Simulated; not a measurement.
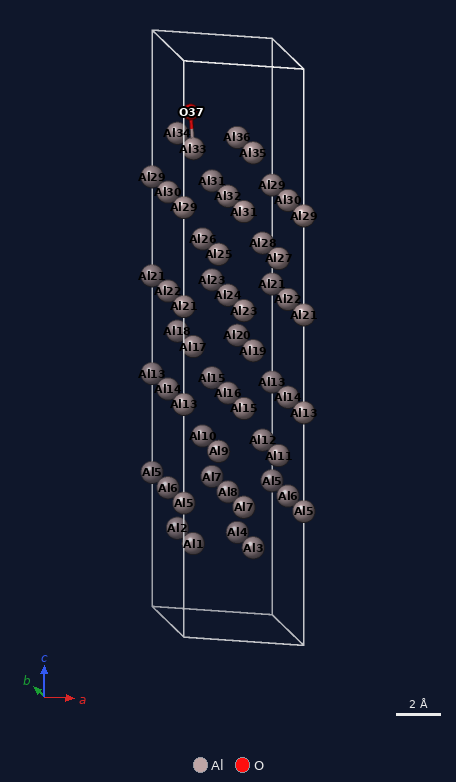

Figure 1. The input geometry (ball-and-stick view of the cell of the calculation, with the vacuum cut short, seen slightly off an axis; atoms are numbered from 1 in the order of the input). An atom can appear more than once, as a periodic image.

**Al$_{36}$O: geometry relaxation (part 1 of 3)**

Al$_{36}$O (slab, 37 atoms in the cell), computed with DFT PBE, scalar-relativistic, plane waves, PAW, PAW set soft_1, no spin polarisation.

The structure derives from a Materials Project entry. The input holds or restrains some coordinates. Forces given for the steps count only the free coordinates. Figures and captions count atoms from 1; the log counts them from 0 in places.

The input:
```yaml
crystal:
  lattice:
    - [5.7070863106, 0.0, 0.0]
    - [-2.8535431553, 4.9424817266, 0.0]
    - [0.0, 0.0, 34.2605580927]
  atoms:
    - { symbol: Al, position: [0.1666666667, 0.3333333333, 0.1167523305] }
    - { symbol: Al, position: [0.1666666667, 0.8333333333, 0.1167523305] }
    - { symbol: Al, position: [0.6666666667, 0.3333333333, 0.1167523305] }
    - { symbol: Al, position: [0.6666666667, 0.8333333333, 0.1167523305] }
    - { symbol: Al, position: [0.0, 0.0, 0.1852090274] }
    - { symbol: Al, position: [0.0, 0.5, 0.1852090274] }
    - { symbol: Al, position: [0.5, 0.0, 0.1852090274] }
    - { symbol: Al, position: [0.5, 0.5, 0.1852090274] }
    - { symbol: Al, position: [0.3333333333, 0.1666666667, 0.2536657244] }
    - { symbol: Al, position: [0.3333333333, 0.6666666667, 0.2536657244] }
    - { symbol: Al, position: [0.8333333333, 0.1666666667, 0.2536657244] }
    - { symbol: Al, position: [0.8333333333, 0.6666666667, 0.2536657244] }
    - { symbol: Al, position: [0.0, 0.0, 0.3221224214] }
    - { symbol: Al, position: [0.0, 0.5, 0.3221224214] }
    - { symbol: Al, position: [0.5, 0.0, 0.3221224214] }
    - { symbol: Al, position: [0.5, 0.5, 0.3221224214] }
    - { symbol: Al, position: [0.1666666667, 0.3333333333, 0.3899858423] }
    - { symbol: Al, position: [0.1666666667, 0.8333333333, 0.3899858423] }
    - { symbol: Al, position: [0.6666666667, 0.3333333333, 0.3899858423] }
    - { symbol: Al, position: [0.6666666667, 0.8333333333, 0.3899858423] }
    - { symbol: Al, position: [0.0, 0.0, 0.457816858] }
    - { symbol: Al, position: [0.0, 0.5, 0.457816858] }
    - { symbol: Al, position: [0.5, 0.0, 0.457816858] }
    - { symbol: Al, position: [0.5, 0.5, 0.457816858] }
    - { symbol: Al, position: [0.3333333333, 0.1666666667, 0.5268325045] }
    - { symbol: Al, position: [0.3333333333, 0.6666666667, 0.5268325045] }
    - { symbol: Al, position: [0.8333333333, 0.1666666667, 0.5268325045] }
    - { symbol: Al, position: [0.8333333333, 0.6666666667, 0.5268325045] }
    - { symbol: Al, position: [0.0, 0.0, 0.595090173] }
    - { symbol: Al, position: [0.0, 0.5, 0.595090173] }
    - { symbol: Al, position: [0.5, 0.0, 0.595090173] }
    - { symbol: Al, position: [0.5, 0.5, 0.595090173] }
    - { symbol: Al, position: [0.1666666667, 0.3333333333, 0.6643370499] }
    - { symbol: Al, position: [0.1666666667, 0.8333333333, 0.6643370499] }
    - { symbol: Al, position: [0.6666666667, 0.3333333333, 0.6643370499] }
    - { symbol: Al, position: [0.6666666667, 0.8333333333, 0.6643370499] }
    - { symbol: O, position: [0.1666666667, 0.4166666667, 0.7114612428] }
basis:
  ecutwfc: 420
kpoints:
  mp_grid: { grid: [6, 6, 1] }
hamiltonian:
  xc: pbe
  pseudopotentials: { kind: paw, paw: { folder: soft_1 } }
scf:
  occupations: { method: gaussian, width: 0.1 }
output:
  forces: true
  eigenvalues: true
  write_density: true
  write_potential: true
  elf: true
  volumetric_format: npy
relax:
  adjacent_minimum: "off"
  f_tol: 0.025
  max_steps: 16
  constraints:
    - { sites: [0, 1, 2, 3, 4, 5, 6, 7, 8, 9, 10, 11, 12, 13, 14, 15, 16, 17, 18, 19, 20, 21, 22, 23, 24, 25, 26, 27, 28, 29, 30, 31, 32, 33, 34, 35] }
    - { sites: [36], fix: xy }
efield:
  axis: 3
  dipole_correction: true
  ramp_width: 0.04
```

Run on 4 threads of Intel Xeon (Sapphire Rapids), 32 GiB of memory available, shared host.

Launched with:
```bash
dft run input.yaml --threads 4 --pin off --max-ram 12288MiB --backend cpu --events-out ev --progress --plain --runs-dir out
```

Log:
```
Engine: dft, x86_64-unknown-linux-gnu
Pseudopotentials: kind: paw
Pseudopotential: Al, paw, valence charge 3, recommended cutoff 420 eV (normal), [file]
Pseudopotential: O, paw, valence charge 6, recommended cutoff 420 eV (normal), [file]
Functional definition: PBE
  parameter kappa = 0.804
  parameter beta = 0.06672455060314922
  exchange = pbe_x(kappa = kappa, mu = beta*pi^2/3)
  correlation = pbe_c(beta = beta)
Crystal: 37 atoms, lattice volume = 966.393 Å³
Basis set: ecut = 420 eV, 18979 PW (Γ), exchange–correlation on 80×80×480 points (8 copies of the dense FFT grid, shifted against one another)
Bands: 94, of which v1, the nominal top of the filled ones, is band 57 counted from 1 (56 counted from 0)
Symmetry: 1 space group operations
Space group: P1 (ITA 1), of the structure as read, at distance tolerance 9.9e-5 Å
k-points: 20 of 36 (time reversal used)
Non-local potential: Al, projectors of the file, l = 0: 2, l = 1: 2, l = 2: 1
Non-local potential: O, projectors of the file, l = 0: 2, l = 1: 2, l = 2: 1
PAW form: soft (Blöchl's): semilocal exchange-correlation on the pseudo side does not see the compensation charge
PAW one-centre angular grid: Al, 110 points (default); XC on 64 Gauss nodes
PAW one-centre angular grid: O, 110 points (default); XC on 64 Gauss nodes
Initial density: superposition of atomic densities (neutral atoms: chi_scale 0, normalization atom)
Initial wavefunctions: pseudopotential atomic-orbital guess
Functional: x = pbe(κ = 0.804, μ = 0.2195149727645171), c = pbe(β = 0.06672455060314922)
SCF iter   1: F=—  HF=-19919.191267 eV  |F-HF|=—  |Δ(HF+E_count)|=         —  Δρ=3.68e-2  dr2=4.18e1  ethr=3.10e-3  p=-0.000 e·Å  D=-3.46e-8 V/Å  ΔV_dip=0.00 eV  dr2_dipole=1.56e1  V_vac-E_F(+/−)=6.92/6.92 eV  ⟨swp⟩=8.4  Hψ=10739  notcnv=0  defer=53
efield: sawtooth ramp at fractional position 0.8941 (placed from the atoms, in the widest stretch of the axis that holds none; the zero of the levels goes with the place), width 0.0400; the density the first Hamiltonian is built on has a dipole p = -0.000 e·Å; the dipole correction subtracts the counter field D = -3.46e-8 V/Å, which shifts the + side's vacuum level by +0.00 eV against the − side's; the planar-averaged density in the ramp window peaks in size at 1.1e-6 e/Å³
preconditioner: auto → LDOS  [metal: Δε(μ)=0.022 eV  Ē_g=6.688 eV  σ=0.100 eV  W_gap=0.13  n_scr=110 (ndim 8)  ℏωp=12.6 eV  f_vac=0.300  D(μ)=15.62/eV (n_scr^D=96)  β→1.0]
SCF iter   2: F=—  HF=-19917.102266 eV  |F-HF|=—  |Δ(HF+E_count)|=    2.09e0  Δρ=6.50e-2  dr2=1.09e2  ethr=3.10e-3  p=-0.378 e·Å  D=-7.07e-2 V/Å  ΔV_dip=2.42 eV  dr2_dipole=8.09e1  V_vac-E_F(+/−)=5.58/3.16 eV  ⟨swp⟩=4.0  Hψ=4900  notcnv=0  defer=578  recentre
SCF iter   3: F=—  HF=-19914.752494 eV  |F-HF|=—  |Δ(HF+E_count)|=    2.35e0  Δρ=1.90e-2  dr2=9.90e0  ethr=3.10e-3  p=-0.132 e·Å  D=-2.47e-2 V/Å  ΔV_dip=0.85 eV  dr2_dipole=7.31e0  V_vac-E_F(+/−)=6.24/5.40 eV  ⟨swp⟩=4.2  Hψ=5892  notcnv=0  defer=538
SCF iter   4: F=—  HF=-19913.463583 eV  |F-HF|=—  |Δ(HF+E_count)|=    1.29e0  Δρ=5.15e-3  dr2=9.19e-1  ethr=3.10e-3  p=-0.290 e·Å  D=-5.42e-2 V/Å  ΔV_dip=1.86 eV  dr2_dipole=3.10e-1  V_vac-E_F(+/−)=5.96/4.10 eV  ⟨swp⟩=2.1  Hψ=2805  notcnv=0  defer=538
SCF iter   5: F=—  HF=-19913.412047 eV  |F-HF|=—  |Δ(HF+E_count)|=   5.15e-2  Δρ=2.00e-3  dr2=1.57e-1  ethr=8.06e-4  p=-0.301 e·Å  D=-5.63e-2 V/Å  ΔV_dip=1.93 eV  dr2_dipole=5.60e-2  V_vac-E_F(+/−)=6.04/4.11 eV  ⟨swp⟩=1.1  Hψ=2053  notcnv=0  defer=543
SCF iter   6: F=—  HF=-19913.398595 eV  |F-HF|=—  |Δ(HF+E_count)|=   1.35e-2  Δρ=5.41e-4  dr2=2.11e-2  ethr=1.38e-4  p=-0.339 e·Å  D=-6.34e-2 V/Å  ΔV_dip=2.17 eV  dr2_dipole=5.80e-3  V_vac-E_F(+/−)=6.26/4.09 eV  ⟨swp⟩=2.0  Hψ=1756  notcnv=0  defer=543
SCF iter   7: F=—  HF=-19913.397200 eV  |F-HF|=—  |Δ(HF+E_count)|=   1.39e-3  Δρ=1.96e-4  dr2=3.05e-3  ethr=1.85e-5  p=-0.331 e·Å  D=-6.21e-2 V/Å  ΔV_dip=2.13 eV  dr2_dipole=2.42e-3  V_vac-E_F(+/−)=6.21/4.08 eV  ⟨swp⟩=2.0  Hψ=2546  notcnv=0  defer=543
SCF iter   8: F=—  HF=-19913.397219 eV  |F-HF|=—  |Δ(HF+E_count)|=   1.90e-5  Δρ=8.42e-5  dr2=2.73e-4  ethr=2.67e-6  p=-0.328 e·Å  D=-6.14e-2 V/Å  ΔV_dip=2.10 eV  dr2_dipole=2.35e-4  V_vac-E_F(+/−)=6.19/4.08 eV  ⟨swp⟩=1.1  Hψ=1462  notcnv=0  defer=543
SCF iter   9: F=-19913.397216 eV  HF=-19913.397231 eV  |F-HF|=1.52e-5  |Δ(HF+E_count)|=   1.16e-5  Δρ=1.38e-5  dr2=1.21e-5  ethr=1.37e-8  p=-0.327 e·Å  D=-6.12e-2 V/Å  ΔV_dip=2.10 eV  dr2_dipole=4.79e-6  V_vac-E_F(+/−)=6.18/4.09 eV  ⟨swp⟩=36.2  Hψ=25718  notcnv=0
SCF 1 converged in 9 iterations: F = -19913.397216 eV  dr2 = 1.21e-5
  greatest PAW one-centre occupation: 0.876 electrons in one spin orbital (limit 2), on the O atom at site 36 (counted from 0), in its partial waves of l = 0
relax step   1: F+E_penalty+E_count = -19913.39721571 eV  Δ(F+E_penalty+E_count) = +0.000e0 eV  max|allowed force component| = 2.943e-1 eV/Å  Δτ_max = 0.0000 Å  (9 SCF iters, dr2 threshold 1.56e-5 eV, accepted)
Initial density: handed on by an earlier stage of this run
Initial wavefunctions: those handed on with the density
iter 1 solved again at ethr=6.17e-7 eV; its pass at ethr=3.10e-3 eV (dr2=7.03e-4 eV) is discarded
SCF iter   1: F=—  HF=-19913.398387 eV  |F-HF|=—  |Δ(HF+E_count)|=         —  Δρ=2.06e-4  dr2=6.40e-4  ethr=6.17e-7  p=-0.327 e·Å  D=-6.12e-2 V/Å  ΔV_dip=2.10 eV  dr2_dipole=1.69e-4  V_vac-E_F(+/−)=6.18/4.09 eV  ⟨swp⟩=2.0  Hψ=4709  notcnv=0
efield: sawtooth ramp at fractional position 0.8941 (handed on by an earlier solve), width 0.0400; the density the first Hamiltonian is built on has a dipole p = -0.327 e·Å; the dipole correction subtracts the counter field D = -6.12e-2 V/Å, which shifts the + side's vacuum level by +2.10 eV against the − side's; the planar-averaged density in the ramp window peaks in size at 3.3e-6 e/Å³
preconditioner: auto → LDOS  [metal: Δε(μ)=0.025 eV  Ē_g=6.461 eV  σ=0.100 eV  W_gap=0.14  n_scr=110 (ndim 8)  ℏωp=12.6 eV  f_vac=0.313  D(μ)=15.06/eV (n_scr^D=84)  β→1.0]
SCF iter   2: F=—  HF=-19913.398345 eV  |F-HF|=—  |Δ(HF+E_count)|=   4.21e-5  Δρ=6.60e-5  dr2=3.49e-5  ethr=5.61e-7  p=-0.325 e·Å  D=-6.09e-2 V/Å  ΔV_dip=2.09 eV  dr2_dipole=9.70e-7  V_vac-E_F(+/−)=6.17/4.09 eV  ⟨swp⟩=2.0  Hψ=2430  notcnv=0
SCF iter   3: F=-19913.398359 eV  HF=-19913.398359 eV  |F-HF|=1.66e-7  |Δ(HF+E_count)|=   1.36e-5  Δρ=1.04e-5  dr2=1.14e-6  ethr=4.75e-9  p=-0.326 e·Å  D=-6.10e-2 V/Å  ΔV_dip=2.09 eV  dr2_dipole=1.06e-7  V_vac-E_F(+/−)=6.17/4.09 eV  ⟨swp⟩=20.1  Hψ=21743  notcnv=0
SCF 2 converged in 3 iterations: F = -19913.398359 eV  dr2 = 1.14e-6
  Residual-converged pass: ⟨swp⟩=1.2  Hψ=1964  notcnv=0  max |occ|·‖R‖ = 7.0e-9 eV (tolerance 1.0e-8 eV)  dr2=1.14e-6  dr2_onsite=3.45e-8  max |Δocc| = 6.0e-11
relax step   2: F+E_penalty+E_count = -19913.39835853 eV  Δ(F+E_penalty+E_count) = -1.143e-3 eV  max|allowed force component| = 1.700e-1 eV/Å  Δτ_max = 0.0049 Å  (3 SCF iters, dr2 threshold 5.41e-6 eV, accepted)
SCF iter   1: F=—  HF=-19913.398949 eV  |F-HF|=—  |Δ(HF+E_count)|=         —  Δρ=3.06e-4  dr2=1.36e-3  ethr=1.03e-5  p=-0.326 e·Å  D=-6.10e-2 V/Å  ΔV_dip=2.09 eV  dr2_dipole=4.01e-4  V_vac-E_F(+/−)=6.18/4.09 eV  ⟨swp⟩=2.0  Hψ=3292  notcnv=0
efield: sawtooth ramp at fractional position 0.8941 (handed on by an earlier solve), width 0.0400; the density the first Hamiltonian is built on has a dipole p = -0.326 e·Å; the dipole correction subtracts the counter field D = -6.10e-2 V/Å, which shifts the + side's vacuum level by +2.09 eV against the − side's; the planar-averaged density in the ramp window peaks in size at 3.3e-6 e/Å³
preconditioner: auto → LDOS  [metal: Δε(μ)=0.025 eV  Ē_g=6.462 eV  σ=0.100 eV  W_gap=0.14  n_scr=110 (ndim 8)  ℏωp=12.6 eV  f_vac=0.313  D(μ)=15.05/eV (n_scr^D=84)  β→1.0]
SCF iter   2: F=—  HF=-19913.398868 eV  |F-HF|=—  |Δ(HF+E_count)|=   8.17e-5  Δρ=1.05e-4  dr2=8.61e-5  ethr=1.19e-6  p=-0.323 e·Å  D=-6.04e-2 V/Å  ΔV_dip=2.07 eV  dr2_dipole=2.77e-6  V_vac-E_F(+/−)=6.15/4.09 eV  ⟨swp⟩=2.0  Hψ=3285  notcnv=0
SCF iter   3: F=—  HF=-19913.398883 eV  |F-HF|=—  |Δ(HF+E_count)|=   1.56e-5  Δρ=1.39e-5  dr2=2.25e-6  ethr=7.55e-8  p=-0.324 e·Å  D=-6.06e-2 V/Å  ΔV_dip=2.08 eV  dr2_dipole=3.86e-7  V_vac-E_F(+/−)=6.16/4.09 eV  ⟨swp⟩=2.2  Hψ=2482  notcnv=0
SCF iter   4: F=-19913.398884 eV  HF=-19913.398884 eV  |F-HF|=3.70e-7  |Δ(HF+E_count)|=   6.11e-7  Δρ=1.92e-6  dr2=5.41e-8  ethr=1.58e-9  p=-0.324 e·Å  D=-6.06e-2 V/Å  ΔV_dip=2.08 eV  dr2_dipole=2.49e-9  V_vac-E_F(+/−)=6.16/4.09 eV  ⟨swp⟩=19.8  Hψ=18818  notcnv=0
SCF 3 converged in 4 iterations: F = -19913.398884 eV  dr2 = 5.41e-8
relax step   3: F+E_penalty+E_count = -19913.39888436 eV  Δ(F+E_penalty+E_count) = -5.258e-4 eV  max|allowed force component| = 9.840e-3 eV/Å  Δτ_max = 0.0066 Å  (4 SCF iters, dr2 threshold 1.81e-6 eV, accepted)
iter 1 solved again at ethr=6.12e-11 eV; its pass at ethr=3.10e-3 eV (dr2=6.98e-8 eV) is discarded
SCF iter   1: F=—  HF=-19913.398823 eV  |F-HF|=—  |Δ(HF+E_count)|=         —  Δρ=2.30e-6  dr2=7.29e-8  ethr=6.12e-11  p=-0.324 e·Å  D=-6.06e-2 V/Å  ΔV_dip=2.08 eV  dr2_dipole=5.81e-9  V_vac-E_F(+/−)=6.16/4.09 eV  ⟨swp⟩=1.2  Hψ=4725  notcnv=0
efield: sawtooth ramp at fractional position 0.8941 (handed on by an earlier solve), width 0.0400; the density the first Hamiltonian is built on has a dipole p = -0.324 e·Å; the dipole correction subtracts the counter field D = -6.06e-2 V/Å, which shifts the + side's vacuum level by +2.08 eV against the − side's; the planar-averaged density in the ramp window peaks in size at 3.3e-6 e/Å³
SCF iter   2: F=-19913.398884 eV  HF=-19913.398884 eV  |F-HF|=3.13e-9  |Δ(HF+E_count)|=   6.11e-5  Δρ=1.54e-6  dr2=3.60e-8  ethr=6.12e-11  p=-0.324 e·Å  D=-6.06e-2 V/Å  ΔV_dip=2.08 eV  dr2_dipole=2.34e-9  V_vac-E_F(+/−)=6.16/4.09 eV  ⟨swp⟩=14.0  Hψ=14602  notcnv=0
SCF 4 converged in 2 iterations: F = -19913.398884 eV  dr2 = 3.60e-8
relax step   4: F+E_penalty+E_count = -19913.39888437 eV  Δ(F+E_penalty+E_count) = -1.159e-8 eV  max|allowed force component| = 9.824e-3 eV/Å  Δτ_max = 0.0000 Å  (2 SCF iters, accepted)
```

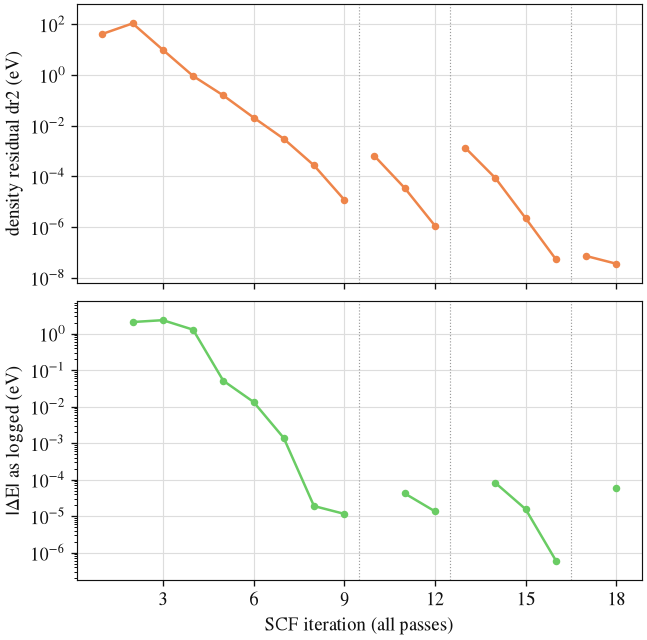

Figure 2. Convergence of the self-consistent field: density residual dr2 and size of the energy change against the SCF iteration. The dotted lines part the SCF passes of the relaxation: geometry steps, rejected trials and re-solves on a re-selected basis. The passes take 9, 3, 4 and 2 iterations.

Time and hardware: the PBE relaxation behind this (37 atoms in its input) needed 2 min on 4 threads of Intel Xeon Platinum 8488C (Sapphire Rapids). The machine was shared, and the program was a development build.
